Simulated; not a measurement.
# Geometry relaxation of Y$_{3}$Au

Y$_{3}$Au (Im-3m, 4 atoms in the cell), computed with DFT PBEsol, scalar-relativistic, plane waves, PAW, no spin polarisation.

The structure was made by swapping elements on the sites of another compound; it need not be a known phase. It belongs to a series of runs on one base structure; here: Sb -> Y on all its sites, cell and atoms relaxed. Figures and captions count atoms from 1; the log counts them from 0 in places.

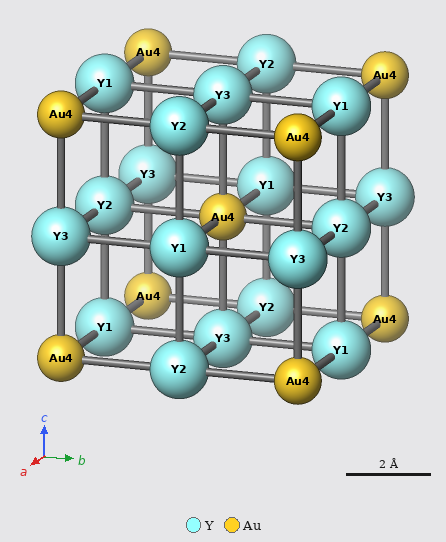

Figure 1. The starting structure (ball-and-stick view of the cell 2 times as large as that of the calculation, set on its symmetry axes, seen slightly off an axis; atoms are numbered from 1 in the order of the input). An atom can appear more than once, as a periodic image. Near neighbours in the periodic cell (some may lie outside the picture): Y has 2 Au at 3.02 Å and 4 Y at 3.02 Å; Au has 6 Y at 3.02 Å.

### Summary

```csv
quantity,value
outcome,converged
space group (tolerance 0.01 Å),Im-3m (229)
electrons treated,52
free energy,−24391.3275 eV
Fermi energy,11.353 eV
gap on the k-point mesh,none (metallic)
pressure,−0.03 GPa
final volume,109.87 Å³
largest force (length of the vector) at the end,under 0.001 eV/Å
final cell,"a = 5.226 Å, b = 5.226 Å, c = 5.226 Å, α = 109.47°, β = 109.47°, γ = 109.47°"
hardware,"1 thread of Arm Neoverse V2, 24 GiB of memory available, shared host"
wall time,16 s
peak memory,0.44 GiB
```

### Notes

Spin–orbit coupling is left out, which matters for Au.

### The input
```yaml
crystal:
  lattice:
    - [-3.0172057185, 3.0172057185, 3.0172057185]
    - [3.0172057185, -3.0172057185, 3.0172057185]
    - [3.0172057185, 3.0172057185, -3.0172057185]
  atoms:
    - { symbol: "Y", position: [0.0, 0.5, 0.5] }
    - { symbol: "Y", position: [0.5, 0.0, 0.5] }
    - { symbol: "Y", position: [0.5, 0.5, 0.0] }
    - { symbol: Au, position: [0.0, 0.0, 0.0] }
basis:
  ecutwfc: 420
kpoints:
  mp_grid: { grid: [10, 10, 10] }
hamiltonian:
  xc: pbesol
scf:
  occupations: { method: gaussian, width: 0.1 }
output:
  forces: true
  stress: true
  eigenvalues: true
  write_density: true
  write_potential: true
  elf: true
  volumetric_format: npy
relax:
  adjacent_minimum: "off"
  f_tol: 0.01
  max_steps: 60
  cell: { stress_tol: 0.1 }
```

Launched with:
```bash
dft run input.yaml --threads 1 --pin off --max-ram 2560MiB --backend cpu --events-out ev --progress --plain --runs-dir out
```

### The program's output
```
Engine: dft, aarch64-unknown-linux-gnu
Pseudopotentials: kind: paw
Pseudopotential: Y, paw, valence charge 11, recommended cutoff 420 eV (normal), Y.paw
Pseudopotential: Au, paw, valence charge 19, recommended cutoff 420 eV (normal), Au.paw
Functional definition: PBEsol
  exchange = pbesol_x
  correlation = pbesol_c
Crystal: 4 atoms, lattice volume = 109.869 Å³
Basis set: ecut = 420 eV, 2123 PW (Γ), exchange–correlation on 72×72×72 points (8 copies of the dense FFT grid, shifted against one another)
Bands: 32, of which v1, the nominal top of the filled ones, is band 26 counted from 1 (25 counted from 0)
Symmetry: 48 space group operations
Space group: Im-3m (ITA 229), of the structure as read, at distance tolerance 4.8e-5 Å
k-points: 47 of 1000
Non-local potential: Y, projectors of the file, l = 0: 3, l = 1: 2, l = 2: 2, l = 3: 1
Non-local potential: Au, projectors of the file, l = 0: 3, l = 1: 2, l = 2: 2, l = 3: 1
PAW form: soft (Blöchl's): semilocal exchange-correlation on the pseudo side does not see the compensation charge
PAW frozen core: Y, regenerated for the run's functional, and the local potential with it (the file was generated under x = pbe(κ = 0.804, μ = 0.2195149727645171), c = pbe(β = 0.06672455060314922))
PAW frozen core: Au, regenerated for the run's functional, and the local potential with it (the file was generated under x = pbe(κ = 0.804, μ = 0.2195149727645171), c = pbe(β = 0.06672455060314922))
PAW one-centre angular grid: Y, 590 points (default); XC on 64 Gauss nodes
PAW one-centre angular grid: Au, 590 points (default); XC on 64 Gauss nodes
Initial density: superposition of atomic densities (neutral atoms: chi_scale 0, normalization atom), corrected by the library's trained network
Initial wavefunctions: pseudopotential atomic-orbital guess
Functional: x = pbesol(κ = 0.804, μ = 0.12345679012345678), c = pbesol(β = 0.046)
SCF iter   1: F=—  HF=-24391.340163 eV  |F-HF|=—  |Δ(HF+E_count)|=         —  Δρ=4.31e-3  dr2=6.14e-2  ethr=1.77e-3  ⟨swp⟩=4.9  Hψ=5295  notcnv=0
preconditioner: auto → Kerker (q_TF=auto, 2.408 Å⁻¹)  [metal: Δε(μ)=0.006 eV  Ē_g=4.461 eV  σ=0.100 eV  W_gap=0.03  n_scr=18 (ndim 8)  ℏωp=15.8 eV  f_vac=0.000  D(μ)=4.49/eV (n_scr^D=42)]
SCF iter   2: F=—  HF=-24391.331493 eV  |F-HF|=—  |Δ(HF+E_count)|=   8.67e-3  Δρ=2.49e-3  dr2=1.74e-2  ethr=1.18e-4  ⟨swp⟩=1.4  Hψ=1908  notcnv=0
SCF iter   3: F=—  HF=-24391.327577 eV  |F-HF|=—  |Δ(HF+E_count)|=   3.92e-3  Δρ=6.02e-4  dr2=6.74e-4  ethr=3.34e-5  ⟨swp⟩=2.2  Hψ=1913  notcnv=0
SCF iter   4: F=—  HF=-24391.327513 eV  |F-HF|=—  |Δ(HF+E_count)|=   6.35e-5  Δρ=2.37e-4  dr2=4.53e-5  ethr=1.30e-6  ⟨swp⟩=2.0  Hψ=1927  notcnv=0
SCF iter   5: F=—  HF=-24391.327515 eV  |F-HF|=—  |Δ(HF+E_count)|=   1.72e-6  Δρ=4.36e-5  dr2=3.80e-6  ethr=8.72e-8  ⟨swp⟩=2.9  Hψ=2595  notcnv=0
SCF iter   6: F=—  HF=-24391.327515 eV  |F-HF|=—  |Δ(HF+E_count)|=   2.06e-7  Δρ=9.91e-6  dr2=1.98e-7  ethr=7.30e-9  ⟨swp⟩=2.0  Hψ=1938  notcnv=0
SCF iter   7: F=-24391.327515 eV  HF=-24391.327515 eV  |F-HF|=1.09e-9  |Δ(HF+E_count)|=   3.35e-8  Δρ=1.45e-6  dr2=3.33e-9  ethr=1.92e-10  ⟨swp⟩=10.4  Hψ=9061  notcnv=0
SCF 1 converged in 7 iterations: F = -24391.327515 eV  dr2 = 3.33e-9
  greatest PAW one-centre occupation: 1.001 electrons in one spin orbital (limit 2), on the Au atom at site 3 (counted from 0), in its partial waves of l = 0
relax step   1: F+E_penalty+E_count = -24391.32751487 eV  Δ(F+E_penalty+E_count) = +0.000e0 eV  max|allowed force component| = 1.158e-29 eV/Å  Δτ_max = 0.0000 Å  P = -0.033 GPa  Ω = 109.869 Å³  (7 SCF iters, dr2 threshold 1.00e-7 eV, accepted)
Initial density: handed on by an earlier stage of this run
Initial wavefunctions: pseudopotential atomic-orbital guess (no wavefunctions were taken with the density)
iter 1 solved again at ethr=4.40e-8 eV; its pass at ethr=3.10e-3 eV (dr2=2.29e-5 eV) is discarded
SCF iter   1: F=—  HF=-24391.327512 eV  |F-HF|=—  |Δ(HF+E_count)|=         —  Δρ=1.51e-6  dr2=3.40e-9  ethr=4.40e-8  ⟨swp⟩=3.6  Hψ=9582  notcnv=0
eigensolver tolerance schedule: the retry pair's looser diagonalisation over-reported the residual by 6744.05 of it (diagonalisation noise at 0.11 of the residual, at the tolerance the schedule requests for it); recorded, not acted on — ethr = c·dr2/N_el stays at c = 1.0e-1
preconditioner: auto → Kerker (q_TF=auto, 2.408 Å⁻¹)  [metal: Δε(μ)=0.027 eV  Ē_g=4.361 eV  σ=0.100 eV  W_gap=0.15  n_scr=18 (ndim 8)  ℏωp=15.8 eV  f_vac=0.000  D(μ)=4.49/eV (n_scr^D=42)]
SCF iter   2: F=—  HF=-24391.327515 eV  |F-HF|=—  |Δ(HF+E_count)|=   2.80e-6  Δρ=9.50e-7  dr2=1.49e-9  ethr=6.53e-12  ⟨swp⟩=3.0  Hψ=3171  notcnv=0
SCF iter   3: F=-24391.327515 eV  HF=-24391.327515 eV  |F-HF|=2.18e-11  |Δ(HF+E_count)|=  1.86e-10  Δρ=2.78e-7  dr2=8.16e-11  ethr=1.00e-12  ⟨swp⟩=5.9  Hψ=7766  notcnv=0
SCF 2 converged in 3 iterations: F = -24391.327515 eV  dr2 = 8.16e-11
relax step   2: F+E_penalty+E_count = -24391.32751487 eV  Δ(F+E_penalty+E_count) = -6.658e-10 eV  max|allowed force component| = 1.112e-29 eV/Å  Δτ_max = 0.0000 Å  P = -0.033 GPa  Ω = 109.869 Å³  stress off target by 3.35e-2 GPa  SCF on the basis re-selected at this cell (its energy is not comparable with the rows above)  (3 SCF iters)
```

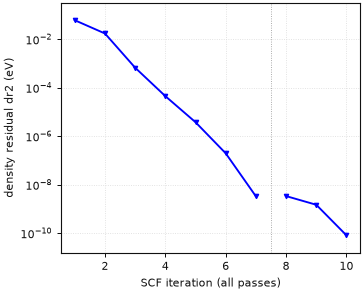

Figure 2. Convergence of the self-consistent field: density residual dr2 against the SCF iteration. The dotted lines part the SCF passes of the relaxation: geometry steps, rejected trials and re-solves on a re-selected basis. The passes take 7 and 3 iterations.

```
basis re-selected at this cell: Δ(F+E_penalty+E_count) = -6.658e-10 eV, ΔP = +0.000 GPa vs the last step (what re-selecting the basis moved, of the pressure what is left beyond the Pulay correction that the steps carried, after the strain that the cell walked since its last selection, with what the two solves' SCF thresholds leave and, on support functions, any second-order correction that the steps lacked; it is no measure of the basis error at this ecutwfc). This SCF's stress stands 3.35e-2 GPa from its target on what of the cell is left free (relax.cell.stress_tol is 1.00e-1 GPa) and its largest allowed force component is 1.11e-29 eV/Å (relax.f_tol is 1.00e-2 eV/Å): within both
SCF converged after 3 iterations
Free energy (F): -24391.327515 eV
Harris-Foulkes:  -24391.327515 eV  (|F-HF|=2.18e-11)
Internal energy: -24391.305043 eV  (E = F + TS)
E sigma→0 (E₀):  -24391.316279 eV
Entropy (-TS):   -0.022471 eV (-5.618 meV/atom)
Fermi energy:    11.352773 eV
--- Per-component energies (eV) ---
  E_band       = -681.449894
  E_kinetic    = 1525.935101
  E_local      = -4508.995221  (includes V_loc(G=0)·N_el)
  E_nonlocal   = 232.306672
  E_hartree    = 1734.277138
  E_xc         = -743.284634
  E_vxc        = -871.333279  (∫ρ·V_xc dr)
  E_paw        = -17885.868391  (= ΣΔE_a)
  E_vpaw       = -527.918585  (= ΣTr[D̂ρ^β])
  E_aug_tail   = 0.001373  (compensation charges beyond the density's cutoff)
  E_ewald      = -4746.432879
  E_core_change = 0.755797  (= ΣΔE_core)
  E_smearing   = -0.022471  (= −TS)
  E_closure    = 0.000000  (closes the sum)
  Σ components = -24391.327515   (vs F -24391.327515, Δ=0.00e0)
--- Forces (eV/Å), atoms counted from 1 ---
  atom   1  Y     -0.00000000    -0.00000000     0.00000000
  atom   2  Y      0.00000000     0.00000000     0.00000000
  atom   3  Y      0.00000000    -0.00000000     0.00000000
  atom   4  Au    -0.00000000     0.00000000    -0.00000000
  max |Σ_I F_I| component: 2.79e-29 eV/Å
--- Stress (GPa, compression-positive) ---
       -0.033484       0.000000       0.000000
        0.000000      -0.033484       0.000000
        0.000000       0.000000      -0.033484
  P = ⅓ Tr σ = -0.0335 GPa (-0.335 kbar)
--- Band table (eV; the first three rows and the last of 47) ---
  k-point 0: bands = ["-94.3284", "-45.6924", "-45.6924", "-45.6924", "-31.2052", "-30.9606", "-30.9606", "-11.8331", "-11.8331", "-11.8331", "-11.0391", "-11.0391", "-11.0391", "-10.5250", "-10.5250", "-10.5250", "5.6079", "6.7892", "6.7892", "6.8197", "6.8197", "6.8197", "10.3871", "10.7492", "10.7492", "10.7492", "10.9308", "10.9308", "14.5261", "14.5261", "14.5261", "15.5304"]
  k-point 1: bands = ["-94.3284", "-45.6924", "-45.6924", "-45.6924", "-31.1999", "-30.9659", "-30.9608", "-11.8339", "-11.8054", "-11.8034", "-11.0450", "-11.0386", "-11.0381", "-10.5606", "-10.5581", "-10.5263", "5.7152", "6.8024", "6.8263", "6.8411", "6.8562", "6.8601", "10.3723", "10.6848", "10.7381", "10.8077", "10.9608", "11.0279", "13.9516", "14.3751", "14.4088", "15.2135"]
  k-point 2: bands = ["-94.3284", "-45.6924", "-45.6924", "-45.6924", "-31.1845", "-30.9813", "-30.9613", "-11.8360", "-11.7245", "-11.7170", "-11.0609", "-11.0379", "-11.0356", "-10.6615", "-10.6525", "-10.5296", "6.0165", "6.8456", "6.8975", "6.9283", "6.9571", "6.9663", "10.1526", "10.5126", "10.8366", "10.9862", "11.1204", "11.3114", "13.0618", "14.0356", "14.2270", "14.5504"]
  k-point 46: bands = ["-94.3284", "-45.6924", "-45.6924", "-45.6924", "-31.1198", "-31.1198", "-30.8861", "-11.8723", "-11.8723", "-11.8723", "-11.0026", "-11.0026", "-11.0026", "-10.5354", "-10.5354", "-10.5354", "6.7513", "6.7513", "7.0731", "7.1540", "7.1540", "7.1540", "10.1590", "10.1590", "11.1957", "11.4323", "11.4323", "11.4323", "11.6944", "11.6944", "11.6944", "14.7992"]
--- Relaxed structure (1 steps of the walk, 1 accepted, 1 SCFs on fresh bases) ---
  F+E_penalty+E_count = -24391.32751487 eV   max|allowed force component| = 1.112e-29 eV/Å   (the final SCF, on the basis selected at the relaxed cell)
  cell:  # Å, volume = 109.8689 Å³
    - [-3.0172057185, 3.0172057185, 3.0172057185]
    - [3.0172057185, -3.0172057185, 3.0172057185]
    - [3.0172057185, 3.0172057185, -3.0172057185]
  atoms:
    - { symbol: Y, position: [0.0, 0.5, 0.5] }
    - { symbol: Y, position: [0.5, 0.0, 0.5] }
    - { symbol: Y, position: [0.5, 0.5, 0.0] }
    - { symbol: Au, position: [0.0, 0.0, 0.0] }
```

### Trajectory as extended XYZ (Å, eV, eV/Å), 2 frames, from step=1 to step=2
```
4
Lattice="-3.0172 3.0172 3.0172 3.0172 -3.0172 3.0172 3.0172 3.0172 -3.0172" Properties=species:S:1:pos:R:3:forces:R:3 step=1 energy=-24391.32752 pressure_GPa=-0.03
Y     3.0172    0.0000    0.0000    0.0000   0.0000   0.0000
Y     0.0000    3.0172    0.0000    0.0000   0.0000   0.0000
Y     0.0000    0.0000    3.0172    0.0000   0.0000   0.0000
Au    0.0000    0.0000    0.0000    0.0000   0.0000   0.0000
4
Lattice="-3.0172 3.0172 3.0172 3.0172 -3.0172 3.0172 3.0172 3.0172 -3.0172" Properties=species:S:1:pos:R:3:forces:R:3 step=2 energy=-24391.32752 pressure_GPa=-0.03
Y     3.0172    0.0000    0.0000    0.0000   0.0000   0.0000
Y     0.0000    3.0172    0.0000    0.0000   0.0000   0.0000
Y     0.0000    0.0000    3.0172    0.0000   0.0000   0.0000
Au    0.0000    0.0000    0.0000    0.0000   0.0000   0.0000
```

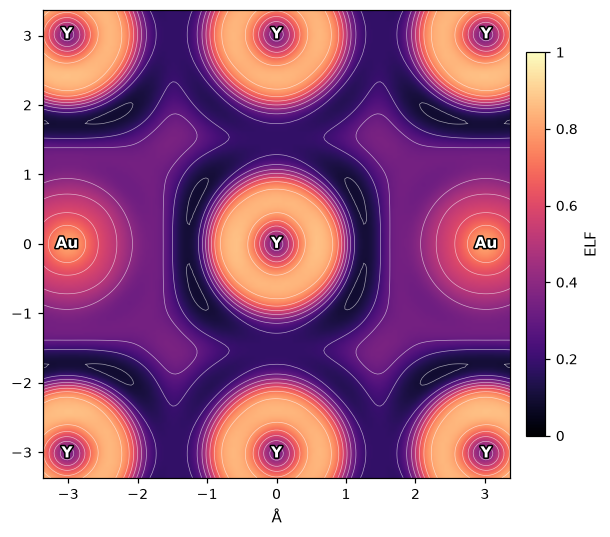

Figure 3. ELF on the (010) plane of the conventional cell. Y–Y (3.02 Å): the ELF is about 0.20 at the midpoint (no localised pair between them). Y–Au (3.02 Å): the ELF is about 0.20 at the midpoint (ionic bonding with no shared pair). The strong features right at Y and Au lie inside the PAW spheres (semicore, d or f shells) and say nothing about bonding. In a PAW calculation such maps are meaningful between the atoms, not at the nuclei.

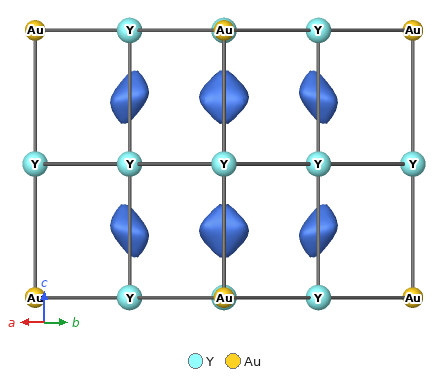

Figure 4. Isosurface of the ELF at 0.4 (blue), seen along [110]. Only the valence region is drawn (cores and ρ < 0.01 e/Å³ removed). Sticks mark near contacts. The outline is the cell set on symmetry axes. Values along the shortest contacts: Y–Y (3.02 Å): the ELF is about 0.20 at the midpoint (no localised pair between them).
